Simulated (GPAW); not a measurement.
# O K edge of NaHO (P2_1): cell size and cost

How large a supercell does the O K edge of NaHO (P2_1) need, and what does it cost? The absorber has 1 H at 0.97 Å, 3 Na at 2.30 to 2.38 Å and 2 Na at 2.46 to 2.49 Å (6-fold, site symmetry 1).

The runs were made apart and are set side by side; the one with the holes farthest apart serves as the reference. All curves get a further Gaussian of 1.5 eV full width, so that line shapes and meshes matter less.

### Step 1. Cost and result by level

| run | hole distance (Å) | k mesh | core time | raw zero (eV) | zero less the added terms (eV) | r.m.s. from the reference after the best shift (%) |
| --- | --- | --- | --- | --- | --- | --- |
| GPAW LDA, 12 atoms | 4.8 | 5×5×5 | 5.9 min | 535.0 | 526.1 | 5 |
| GPAW LDA, 24 atoms | 6.3 | 4×4×3 | 18 min | 535.2 | 526.4 | - |

Times are from shared hosts. The zero: total-energy differences plus the lowest empty eigenvalue of the charged cell, less 8.8 eV, the free-atom term for the hole's spin; LDA puts this hole about 4 eV below PBE, itself good to a few eV.

```tsv
E (eV)	GPAW LDA, 12 atoms	GPAW LDA, 24 atoms
-2.0	0.00	0.00
-0.5	0.02	0.05
1.0	0.30	0.53
2.5	0.92	1.20
4.0	1.79	2.08
5.5	2.30	2.04
7.0	1.61	1.28
8.5	0.78	0.64
10.0	0.63	0.56
11.5	0.72	0.73
13.0	0.85	0.90
14.5	0.83	0.78
16.0	0.73	0.66
17.5	0.74	0.73
19.0	0.93	0.97
20.5	1.02	1.05
22.0	0.94	0.92
23.5	0.86	0.80
25.0	0.80	0.72
26.5	0.67	0.61
28.0	0.55	0.52
29.5	0.54	0.52
31.0	0.60	0.58
```

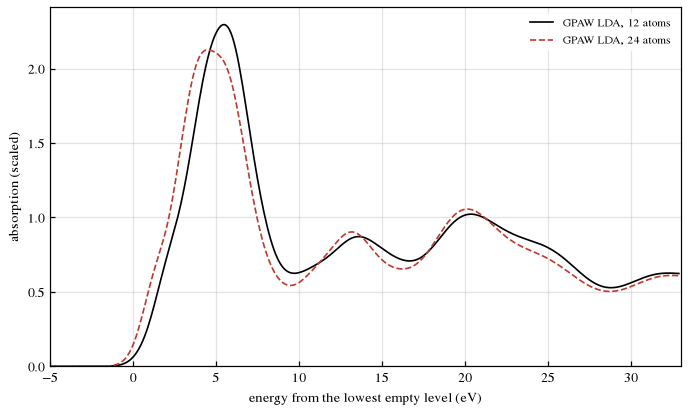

The spectra after the common broadening.

### Step 2. Reading

The smallest cell differs from the reference by 5 % r.m.s. after a shift of 0.6 eV at 0.32 of its cost, so it already gives the shape. Its highest intensity below 16 eV lies at 5.5 eV against 4.5 eV. Whether the reference itself is converged wasn't tested.

 Lifetime broadening is put in by hand, and intensities beyond about 20 eV depend on it. Meshes are coarse enough for small ripples in NaHO (P2_1) and NaHO (P2_1). All cells keep the holes under 6.5 Å apart, so shapes are probably not fully converged. The structures are entries of the Materials Project (computed), used as given.

Wall times in the study that this comes from, which may hold more runs than are used here (GPAW, LDA, NaHO, cutoff 500 eV), on shared hosts:

| run | atoms | k-mesh | spectrum's k-mesh | empty bands | core hole | hardware | wall time |
| --- | --- | --- | --- | --- | --- | --- | --- |
| SCF | 6 | 8×7×5 | – | – | – | 4 MPI ranks of Arm Neoverse V2 | 20 s |
| SCF | 24 | 3×3×3 | – | – | – | 4 MPI ranks of Arm Neoverse V2 | 47 s |
| core-level spectrum | 24 | 3×3×3 | 4×4×3 | 141 | FCH | 4 MPI ranks of Arm Neoverse V2 | 4.6 min |
| SCF | 6 | 8×7×5 | – | – | – | 4 MPI ranks of AMD EPYC 7R43 (Zen 3) | 18 s |
| SCF | 12 | 4×4×4 | – | – | – | 4 MPI ranks of AMD EPYC 7R43 (Zen 3) | 26 s |
| core-level spectrum | 12 | 4×4×4 | 5×5×5 | 72 | FCH | 4 MPI ranks of AMD EPYC 7R43 (Zen 3) | 89 s |

[Logs are printed without paths, hosts, clocks, repeated set-up lines and the standing remarks that a program may print on its own settings, such as how far it seeks lower states.]

[Hosts, paths, dates, database ids (printed as entryN), source tags and the programs' standing remarks are cut or masked in the printed files.]
